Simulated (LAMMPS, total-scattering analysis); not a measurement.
## Total scattering from 67SiO2-13SnO2-20BaO (mol %) at 300 K

The model: classical molecular dynamics (LAMMPS) with the Morse and Coulomb pair potential with partial charges (Pedone, Malavasi, Menziani, Cormack and Segre, J. Phys. Chem. B 110, 11780 (2006)); 599 atoms; 599 atoms placed at random at 3.48 g/cm^3, melted at 4000 K for 8 ps, cooled at 200 K/ps. Composition: Si 24.0, Sn 4.5, Ba 7.2, O 64.3 atom %. Production: 20 frames 0.4 ps apart at 300 K, zero pressure.

The totals are in Faber–Ziman form. Below 4 Å⁻¹ the partials are summed on the cell's own reciprocal vectors (from 0.30 Å⁻¹) and folded with a Gaussian of σ = 0.07 Å⁻¹; above it they are transforms of g(r) out to 10.4 Å, tapered over the last 40 %. X-rays take neutral-atom form factors, neutrons coherent lengths (Si 4.15071, Sn 6.2239, Ba 5.07, O 5.8037 fm). G(r) = 4πrρ₀[g(r) − 1] carries the resolution of a Lorch-windowed transform up to 18 Å⁻¹. The patterns are simulated, not measured. The potential has fixed partial charges and no three-body term, so angles and changes of cation coordination with composition are its weak points, and some glasses come out too dense.

Predict the density, the maxima of S(Q) and G(r), and the first shells.

Density 3.536 g/cm³, ρ₀ = 0.0660 Å⁻³. Mean square displacements over the run: Si 0.05, Sn 0.04, Ba 0.32, O 0.08 Å²; the sample is rigid on the time of the run.

Maxima of S(Q), Q in Å⁻¹ (height): X-ray: 1.86 (1.97), 3.56 (0.98), 3.94 (1.29), 7.26 (1.08); neutron: 1.78 (1.13), 2.89 (1.12), 5.19 (1.39), 7.86 (1.14), 9.92 (1.06), 12.60 (1.13).

X-ray, Q (Å⁻¹) and value: 0.60 -0.57, 0.80 -0.55, 1.00 -0.47, 1.20 -0.33, 1.40 -0.03, 1.60 0.54, 1.80 1.89, 2.00 1.81, 2.20 1.40, 2.40 0.70, 2.60 0.49, 2.80 0.63, 3.00 0.70, 3.20 0.89, 3.40 0.90, 3.60 0.97, 3.80 1.06, 4.00 1.26, 4.20 1.14, 4.40 1.04, 4.60 1.00, 4.80 1.02, 5.00 1.06, 5.20 1.06, 5.40 1.05, 5.60 1.03, 5.80 1.01, 6.00 0.97, 6.20 0.93, 6.40 0.90, 6.60 0.89, 6.80 0.93, 7.00 1.02, 7.20 1.08, 7.40 1.07, 7.60 1.01, 7.80 0.98, 8.00 0.97, 8.20 0.98, 8.40 0.98, 8.60 1.00, 8.80 1.01, 9.00 1.03, 9.20 1.03, 9.40 1.03, 9.60 1.01, 9.80 1.00, 10.00 1.01

neutron, Q (Å⁻¹) and value: 0.60 0.31, 0.80 0.35, 1.00 0.35, 1.20 0.46, 1.40 0.45, 1.60 0.84, 1.80 1.13, 2.00 0.87, 2.20 0.66, 2.40 0.52, 2.60 0.81, 2.80 1.07, 3.00 1.05, 3.20 0.99, 3.40 0.84, 3.60 0.84, 3.80 0.80, 4.00 0.86, 4.20 0.90, 4.40 0.99, 4.60 1.08, 4.80 1.20, 5.00 1.33, 5.20 1.39, 5.40 1.31, 5.60 1.13, 5.80 0.96, 6.00 0.86, 6.20 0.82, 6.40 0.78, 6.60 0.77, 6.80 0.80, 7.00 0.86, 7.20 0.93, 7.40 1.01, 7.60 1.09, 7.80 1.14, 8.00 1.13, 8.20 1.08, 8.40 1.03, 8.60 1.00, 8.80 0.99, 9.00 0.99, 9.20 1.00, 9.40 1.02, 9.60 1.04, 9.80 1.05, 10.00 1.06

Maxima of G(r), r in Å (Å⁻²): X-ray: 1.60 (0.17), 2.01 (-0.37), 3.72 (1.38), 4.40 (0.66), 6.89 (0.35), 8.00 (0.17), 8.82 (-0.04); neutron: 1.61 (1.75), 2.64 (1.95), 4.13 (0.45), 5.01 (0.50), 7.41 (0.38).

```
 pair  first peak (Å)  g there  first minimum (Å)  g there                    neighbours  X-ray weight (f = Z)  neutron weight
 Si–O            1.61     20.3               2.06     0.00    4.0 O per Si, 1.5 Si per O                  0.16            0.26
 Sn–O            2.01     12.5               2.58     0.05    5.3 O per Sn, 0.4 Sn per O                  0.11            0.07
  O–O            2.61      5.5               3.40     0.63                           7.0                  0.12            0.48
 Ba–O            2.85      2.7               3.98     0.71   10.4 O per Ba, 1.2 Ba per O                  0.19            0.09
Si–Si            3.13      5.3               3.64     0.10                           3.0                  0.05            0.03
Si–Sn            3.49      5.0               3.96     0.17  0.8 Sn per Si, 4.3 Si per Sn                  0.07            0.02
Si–Ba            3.63      2.8               5.04     0.69  2.6 Ba per Si, 8.7 Si per Ba                  0.12            0.03
Sn–Sn            3.75      3.1               4.20     0.67                           1.1                  0.02            0.00
Ba–Ba            3.77      1.8               5.20     0.71                           2.4                  0.07            0.00
Sn–Ba            3.84      3.8               5.38     0.41  3.1 Ba per Sn, 1.9 Sn per Ba                  0.08            0.01
```

Bonded neighbours (only these pairs count: cutoffs Si–O 2.06 Å, Sn–O 2.58 Å, Ba–O 3.98 Å): Si: 4 100 %; Sn: 4 3.7 %, 5 58 %, 6 38 %; Ba: 6 0.6 %, 7 4.1 %, 8 12 %, 9 16 %, 10 16 %, 11 24 %, 12 14 %, 13 6.4 %, 14 4.7 %, 15 1.2 %; O: 2 25 %, 3 50 %, 4 23 %, 5 2.5 %. For Ba–O g doesn't fall to zero at the cutoff, so those shares hang on where it is put. Bridging oxygens per network former of four or fewer bonds: Si: Q1 6.2 %, Q2 21 %, Q3 46 %, Q4 26 %. Oxygen by network formers bound (Si, B, P, Ge and Al count): none 5.2 %, one 40 %, two 55 %. O–Si–O peak at 106°, Si–O–Si peak at 146° and O–Sn–O peak at 92°. These counts come from 4 frames.

Anions around each cation, with the position of the first peak: Ba 10.4 (Ba–O 2.85 Å, to 3.98 Å, a soft count), Sn 5.3 (Sn–O 2.01 Å, to 2.58 Å) and Si 4.0 (Si–O 1.61 Å, to 2.06 Å). The weights that differ most between the probes (X-ray, neutron): O–O 0.12 and 0.48, Si–O 0.16 and 0.26 and Si–Ba 0.12 and 0.03. At 2.89 Å⁻¹ neutrons show a peak (1.12) where X-rays give 0.62: term by term, w(S − 1) with f = Z as a rough X-ray weight: O–O +0.74 against +0.18, Si–O -0.69 against -0.42 and Si–Ba -0.03 against -0.16 (neutron against X-ray).

The first neutron maximum, at 1.78 Å⁻¹, has Q r₁ = 2.9 with the shortest distance r₁, far below the 7.7 of dense packing: it marks order on a period of 2π/Q = 3.5 Å, beyond the first neighbours.

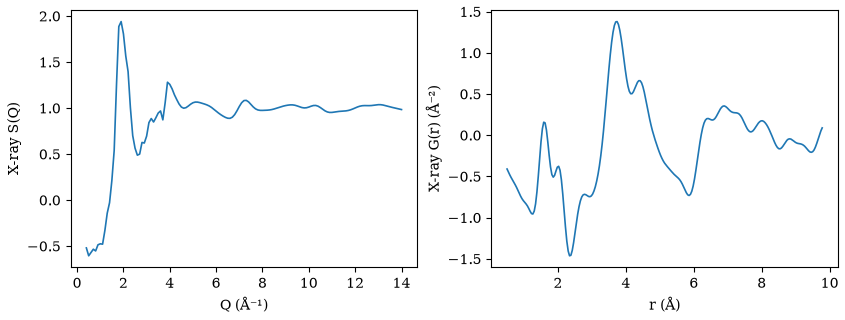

S(Q) and G(r).

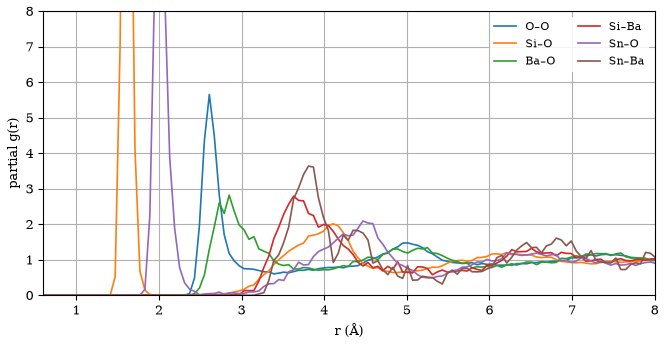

The partial pair functions with most weight.

Measured cost: 36 s on 1 thread of AMD EPYC 9B45 (Zen 5), shared host (LAMMPS, dynamics of 20869 steps in all, Ba43Si144Sn27O385, 599 atoms).

[Logs are printed without paths, hosts, clocks, repeated set-up lines and the standing remarks that a program may print on its own settings, such as how far it seeks lower states.]
